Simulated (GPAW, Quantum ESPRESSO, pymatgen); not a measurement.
# V3Si: is the PBE cell converged?, part 2 of 2

A determination of V3Si (Physica Status Solidi, Sectio A: Applied Research 44 499 1977; from the Crystallography Open Database) has the symmetry Pm-3n by its coordinates and, in the standard setting, a = 4.7249 Å; the temperature isn't stated. Of 3 other database entries left by a screen for date, conditions and known doubts (one for each paper, copies merged, outliers from papers on other subjects dropped), 3 agree within 0.3 % on the edges; their volumes differ by -0.2 to +0.8 %. An edge of 4.7243 Å at 300 K is reported in arxiv:2309.11055. The runs start from another database entry of the same phase, one of these (a = 4.7320 Å). The calculations give a static lattice, without the thermal and zero-point expansion that the measured cell holds, so a cell somewhat smaller than measured can be the better one. Before PBE is judged against this, how far do numerical settings and the program move its result?

Plane-wave DFT relaxations.

So far. Step 4 (PBE, cutoff 735 eV): PBE, cutoff 735 eV: volume error -1.6 %, against -1.6 % for PBE; the edges move by 0.00 % at most. Step 5 (PBE, k-mesh 5×5×5): PBE, k-mesh 5×5×5: volume error -1.5 %, against -1.6 % for PBE; the edges move by 0.02 % at most.

## 6. PBE, k-mesh 9×9×9

Level of this step: DFT, PBE, plane waves, GBRV 1.5 ultrasoft potentials, scalar-relativistic, ferromagnetic start, cell and ions relaxed at zero pressure, no thermal or zero-point expansion (Quantum ESPRESSO).

This run takes the base input with another k-mesh, to see whether the cell has converged in Brillouin-zone sampling.

pw.in reads:

```
&control
  calculation = 'vc-relax'
  pseudo_dir = './'
  outdir = './tmp'
  disk_io = 'none'
  tstress = .true.
  tprnfor = .true.
  forc_conv_thr = 3.89e-04
  etot_conv_thr = 1.0e-4
  nstep = 60
/
&system
  ibrav = 0
  nat = 8
  ntyp = 2
  ecutwfc = 40
  ecutrho = 240
  occupations = 'smearing'
  smearing = 'fd'
  degauss = 0.00367
  nspin = 2
  starting_magnetization(1) = 0.40
/
&electrons
  conv_thr = 4.0e-08
  mixing_beta = 0.4
  electron_maxstep = 120
/
&ions
/
&cell
  press_conv_thr = 0.15
/
ATOMIC_SPECIES
  V 50.941 v_pbe_v1.4.uspp.F.UPF
  Si 28.085 si_pbe_v1.uspp.F.UPF
CELL_PARAMETERS angstrom
  4.73200000 0.00000000 0.00000000
  0.00000000 4.73200000 0.00000000
  0.00000000 0.00000000 4.73200000
ATOMIC_POSITIONS crystal
  V 0.25000000 0.00000000 0.50000000
  V 0.50000000 0.75000000 0.00000000
  V 0.75000000 0.00000000 0.50000000
  V 0.50000000 0.25000000 0.00000000
  V 0.00000000 0.50000000 0.75000000
  V 0.00000000 0.50000000 0.25000000
  Si 0.00000000 0.00000000 0.00000000
  Si 0.50000000 0.50000000 0.50000000
K_POINTS automatic
  9 9 9 0 0 0
```

Command:

```
$ OMP_NUM_THREADS=1 mpirun -n 4 pw.x -nk 4 -in pw.in > pw.x.log
```

The log of the run:

```text
[banner, memory and clock lines left out]
Program PWSCF v.7.5 starts

          URL

     Message from routine setup:
     using ibrav=0 with symmetry is DISCOURAGED, use correct ibrav instead

     G-vector sticks info

     bravais-lattice index     =            0
     lattice parameter (alat)  =       8.9422  a.u.
     unit-cell volume          =     715.0408 (a.u.)^3
     number of atoms/cell      =            8
[...]
Computing stress (Cartesian axis) and pressure

     negative rho (up, down):  5.073E-03 5.073E-03
          total   stress  (Ry/bohr**3)                   (kbar)     P=       -0.11
[...]
0.00000000  -0.00000075   0.00000000            0.00       -0.11        0.00
   0.00000000   0.00000000  -0.00000075            0.00        0.00       -0.11

     Message from routine punch:
     Nothing written, as per user request (disk_io='none')

     [... timings left out ...]
[key lines of the parts left out:]
!    total energy              =    -889.91890341 Ry
total magnetization       =    -0.00 Bohr mag/cell
the Fermi energy is    15.8442 ev
convergence has been achieved in  10 iterations
```

Run time: 5.4 min. Hardware: 4 MPI ranks of Arm Neoverse V1, shared host; peak memory 0.68 GiB.

Conventional cell: a = 4.7001 Å (-0.53 %); volume 12.978 Å³ an atom; the starting moments died out.

PBE, k-mesh 9×9×9: volume error -1.6 %, against -1.6 % for PBE; the edges move by 0.00 % at most.

## 7. PBE (GPAW)

Another program, GPAW, with other potentials tests how much of the PBE result belongs to the implementation.

An ASE script drives it: GPAW 26.7.0, plane waves to 700 eV, k-mesh 7×7×7, Fermi–Dirac 0.05 eV, symmetry fixed, BFGS on atoms and cell to 0.01 eV/Å.

Command:

```
$ OMP_NUM_THREADS=1 mpirun -n 4 gpaw python run.py > run.log
```

The log of the run:

```text
Step     Time          Energy          fmax
BFGS:    0 --:--:--      -65.579127        0.189321
BFGS:    1 --:--:--      -65.580595        0.173823
BFGS:    2 --:--:--      -65.588364        0.002657
converged: True
cell: [ 4.7125  4.7125  4.7125 90.     90.     90.    ]
pressure (GPa): 0.033
```

Conventional cell: a = 4.7125 Å (-0.26 %); volume 13.082 Å³ an atom; the starting moments died out.

PBE (GPAW): volume error -0.8 %, against -1.6 % for PBE; the edges move by 0.27 % at most; the session doesn't test why, and the cutoff of that run wasn't checked.

## 8. PBE (QE, PseudoDojo)

Quantum ESPRESSO runs PBE again with another set of potentials, PseudoDojo 0.4.1 norm-conserving, and a cutoff of 1143 eV that wasn't tested.

Edit pw.in of step 6 so:

```diff
@@ -15,4 +15,4 @@
   ntyp = 2
-  ecutwfc = 40
-  ecutrho = 240
+  ecutwfc = 84
+  ecutrho = 336
   occupations = 'smearing'
@@ -34,4 +34,4 @@
 ATOMIC_SPECIES
-  V 50.941 v_pbe_v1.4.uspp.F.UPF
-  Si 28.085 si_pbe_v1.uspp.F.UPF
+  V 50.941 V.upf
+  Si 28.085 Si.upf
 CELL_PARAMETERS angstrom
@@ -50,2 +50,2 @@
 K_POINTS automatic
-  9 9 9 0 0 0
+  7 7 7 0 0 0
```

Command:

```
$ OMP_NUM_THREADS=1 mpirun -n 4 pw.x -nk 4 -in pw.in > pw.x.log
```

The log of the run:

```text
[banner, memory and clock lines left out]
Program PWSCF v.7.5 starts

          URL

     Message from routine setup:
     using ibrav=0 with symmetry is DISCOURAGED, use correct ibrav instead

     G-vector sticks info

     bravais-lattice index     =            0
     lattice parameter (alat)  =       8.9422  a.u.
     unit-cell volume          =     715.0408 (a.u.)^3
     number of atoms/cell      =            8
[...]
Computing stress (Cartesian axis) and pressure

          total   stress  (Ry/bohr**3)                   (kbar)     P=       -0.10
[...]
0.00000000  -0.00000065   0.00000000            0.00       -0.10        0.00
   0.00000000   0.00000000  -0.00000065            0.00        0.00       -0.10

     Message from routine punch:
     Nothing written, as per user request (disk_io='none')

     [... timings left out ...]
[key lines of the parts left out:]
!    total energy              =    -902.90511528 Ry
total magnetization       =    -0.00 Bohr mag/cell
the Fermi energy is    15.8930 ev
convergence has been achieved in  14 iterations
```

Wall time 10 min (4 MPI ranks); peak memory 0.92 GiB; 40 min of CPU time.

Conventional cell: a = 4.7017 Å (-0.49 %); volume 12.992 Å³ an atom; the starting moments died out.

PBE (QE, PseudoDojo): volume error -1.5 %, against -1.6 % for PBE; the edges move by 0.04 % at most.

## 9. PBE, k-mesh 1×1×1

The next run changes the settings shown in the input.

Edit pw.in of step 8 so:

```diff
@@ -9,3 +9,3 @@
   etot_conv_thr = 1.0e-4
-  nstep = 60
+  nstep = 30
 /
@@ -15,4 +15,4 @@
   ntyp = 2
-  ecutwfc = 84
-  ecutrho = 336
+  ecutwfc = 40
+  ecutrho = 240
   occupations = 'smearing'
@@ -34,4 +34,4 @@
 ATOMIC_SPECIES
-  V 50.941 V.upf
-  Si 28.085 Si.upf
+  V 50.941 v_pbe_v1.4.uspp.F.UPF
+  Si 28.085 si_pbe_v1.uspp.F.UPF
 CELL_PARAMETERS angstrom
@@ -50,2 +50,2 @@
 K_POINTS automatic
-  7 7 7 0 0 0
+  1 1 1 0 0 0
```

The log of the run:

```text
[banner, memory and clock lines left out]
Program PWSCF v.7.5 starts

          URL

     Message from routine setup:
     using ibrav=0 with symmetry is DISCOURAGED, use correct ibrav instead

     Message from routine divide_et_impera:
     suboptimal parallelization: some nodes have no k-points

     G-vector sticks info

     bravais-lattice index     =            0
     lattice parameter (alat)  =       8.9422  a.u.
     unit-cell volume          =     715.0408 (a.u.)^3
     number of atoms/cell      =            8
     number of atomic types    =            2
     number of electrons       =        86.00
     number of Kohn-Sham states=           52
     kinetic-energy cutoff     =      40.0000  Ry
     charge density cutoff     =     240.0000  Ry
     scf convergence threshold =      4.0E-08
     mixing beta               =       0.4000
     number of iterations used =            8  plain     mixing
     energy convergence thresh.=      1.0E-04
     force convergence thresh. =      3.9E-04
     press convergence thresh. =      1.5E-01
     Exchange-correlation= SLA  PW   PBE  PBE
                           (   1   4   3   4   0   0   0)
     nstep                     =           30

     celldm(1)=   8.942184  celldm(2)=   0.000000  celldm(3)=   0.000000
     celldm(4)=   0.000000  celldm(5)=   0.000000  celldm(6)=   0.000000

     crystal axes: (cart. coord. in units of alat)
               a(1) = (   1.000000   0.000000   0.000000 )
               a(2) = (   0.000000   1.000000   0.000000 )
               a(3) = (   0.000000   0.000000   1.000000 )

     reciprocal axes: (cart. coord. in units 2 pi/alat)
               b(1) = (  1.000000  0.000000  0.000000 )
               b(2) = (  0.000000  1.000000  0.000000 )
               b(3) = (  0.000000  0.000000  1.000000 )

     PseudoPot. # 1 for V  read from file:
     ./v_pbe_v1.4.uspp.F.UPF
     Pseudo is Ultrasoft + core correction, Zval = 13.0
     Generated by new atomic code, or converted to UPF format
     Using radial grid of  853 points,  6 beta functions with:
                l(1) =   0
                l(2) =   0
                l(3) =   1
[...]
Q(r) pseudized with  8 coefficients,  rinner =    1.100   1.100   1.100
                                                       1.100   1.100

     PseudoPot. # 2 for Si read from file:
     ./si_pbe_v1.uspp.F.UPF
     Pseudo is Ultrasoft + core correction, Zval =  4.0
     Generated by new atomic code, or converted to UPF format
     Using radial grid of  899 points,  6 beta functions with:
[...]
Q(r) pseudized with  8 coefficients,  rinner =    0.900   0.900   0.900
                                                       0.900   0.900

[...]
8        Si     tau(   8) = (   0.4802379   0.4802379   0.4802379  )

     number of k points=     1  Fermi-Dirac smearing, width (Ry)=  0.0037
     [... k-point list left out ...]

     Dense  grid:    39607 G-vectors     FFT dimensions: (  48,  48,  48)

     Smooth grid:    21631 G-vectors     FFT dimensions: (  36,  36,  36)

     Check: negative core charge=   -0.000008
     Generating pointlists ...

     Initial potential from superposition of free atoms

     starting charge      85.9913, renormalised to      86.0000

[...]
Starting wfcs are   68 randomized atomic wfcs

     per-process dynamical memory:    73.0 Mb

     Self-consistent Calculation

[...]
c_bands:  4 eigenvalues not converged
[...]
c_bands:  2 eigenvalues not converged
[...]
total energy              =    -890.48040894 Ry
[...]
iteration # 13     ecut=    40.00 Ry     beta= 0.40
     Davidson diagonalization with overlap
     ethr =  9.00E-12,  avg # of iterations =  3.0

[...]
total energy              =    -890.48040894 Ry
     estimated scf accuracy    <          6.8E-10 Ry

     total magnetization       =     1.96 Bohr mag/cell
     absolute magnetization    =     2.10 Bohr mag/cell

     iteration # 14     ecut=    40.00 Ry     beta= 0.40
     Davidson diagonalization with overlap
     ethr =  7.92E-13,  avg # of iterations =  4.5

[...]
Magnetic moment per site  (integrated on atomic sphere of radius R)
[...]
atom   7 (R=0.222)  charge=  2.4435  magn= -0.0215
     atom   8 (R=0.222)  charge=  2.4435  magn= -0.0215

     End of self-consistent calculation
     [... eigenvalues left out ...]
     the Fermi energy is    17.7734 ev

!    total energy              =    -890.48040894 Ry
     estimated scf accuracy    <          2.3E-10 Ry
     smearing contrib. (-TS)   =      -0.00078528 Ry
     internal energy E=F+TS    =    -890.47962366 Ry

     The total energy is F=E-TS. E is the sum of the following terms:
     one-electron contribution =    -296.71412083 Ry
     hartree contribution      =     195.83730535 Ry
     xc contribution           =    -127.71046208 Ry
     ewald contribution        =    -661.89234611 Ry

     total magnetization       =     1.96 Bohr mag/cell
     absolute magnetization    =     2.10 Bohr mag/cell

     convergence has been achieved in  14 iterations

     negative rho (up, down):  4.257E-03 5.159E-03

     Forces acting on atoms (cartesian axes, Ry/au):

[...]
atom    7 type  2   force =     0.00000000    0.00000000    0.00000000
     atom    8 type  2   force =     0.00000000    0.00000000    0.00000000

     Total force =     0.000000     Total SCF correction =     0.000000

     Computing stress (Cartesian axis) and pressure

     negative rho (up, down):  4.257E-03 5.159E-03
          total   stress  (Ry/bohr**3)                   (kbar)     P=        0.40
[...]
0.00000000   0.00000269   0.00000000            0.00        0.40        0.00
   0.00000000   0.00000000   0.00000269            0.00        0.00        0.40

     Message from routine punch:
     Nothing written, as per user request (disk_io='none')

     [... timings left out ...]
```

Elapsed: 32 s, on 4 MPI ranks; peak memory 0.5 GiB; 2.2 min of CPU time.

The run finished. A setting was moved off its sound value on purpose, so it serves as a test and not as the result.

The fault put into the input: one k-point (grid = [1, 1, 1]).

Cell at the end: a = 4.545 Å, against 4.700 Å for PBE.

So few k-points sample the bands at unrepresentative places. The cure is a mesh converged for this cell size.

## 10. Side by side

```csv
run,Δa (%),ΔV (%),wall time
PBE,-0.53,-1.6,3.3 min
"PBE, k-mesh 4×4×4",-0.60,-1.8,1.8 min
"PBE, cutoff 735 eV",-0.53,-1.6,5.8 min
"PBE, k-mesh 5×5×5",-0.51,-1.5,1.8 min
"PBE, k-mesh 9×9×9",-0.53,-1.6,5.4 min
PBE (GPAW),-0.26,-0.8,–
"PBE (QE, PseudoDojo)",-0.49,-1.5,10 min
```

Quantum ESPRESSO times are on 4 MPI ranks of Arm Neoverse V1, shared host.

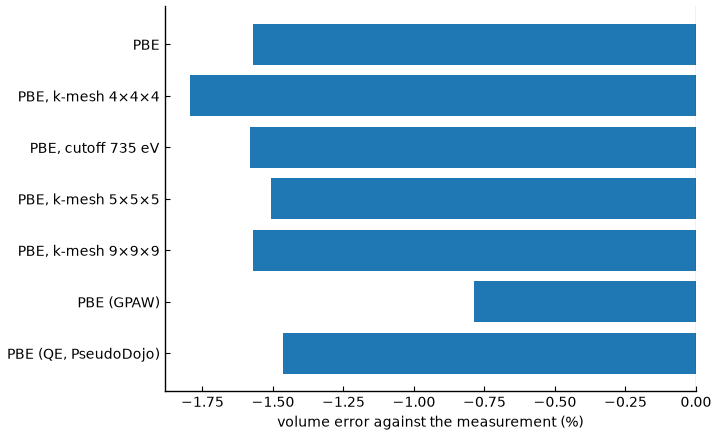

Volume error of each run; bars to the left are cells smaller than measured.

## 11. Results

- measured volume: 13.185 Å³ an atom
- PBE, base settings: 12.978 Å³ an atom (-1.6 %)
- range over the runs of the table: -1.8 to -0.8 %

**Reading.** Among the runs of the table, settings and programs move the PBE volume by 0.8 points at most (PBE (GPAW)) and single edges by 0.26 %, against a volume error of -1.6 % in the base run. A denser mesh and a higher cutoff move no edge by more than 0.01 %. Across programs and their potentials the volume differs by +0.8 points (PBE (GPAW)) and +0.1 points (PBE (QE, PseudoDojo)); their own cutoffs and meshes weren't tested, so this compares set-ups and not programs. Thermal and zero-point motion add to the measured volume, from a few tenths of a percent in stiff or open networks to a few percent in soft salts, soft metals and crystals of the lightest elements. A static lattice lacks it, so the fair target lies below the measured volume, by an amount that wasn't calculated. The other entries differ from the reference by up to 0.8 % in volume. The series held 11 more runs that this account leaves out. Their results may lie outside the ranges given here.

[Logs are printed without paths, hosts, clocks, repeated set-up lines and the standing remarks that a program may print on its own settings, such as how far it seeks lower states.]

[Hosts, paths, dates, database ids (printed as entryN), source tags and the programs' standing remarks are cut or masked in the printed files.]

[Quantum ESPRESSO's closing line is left out.]
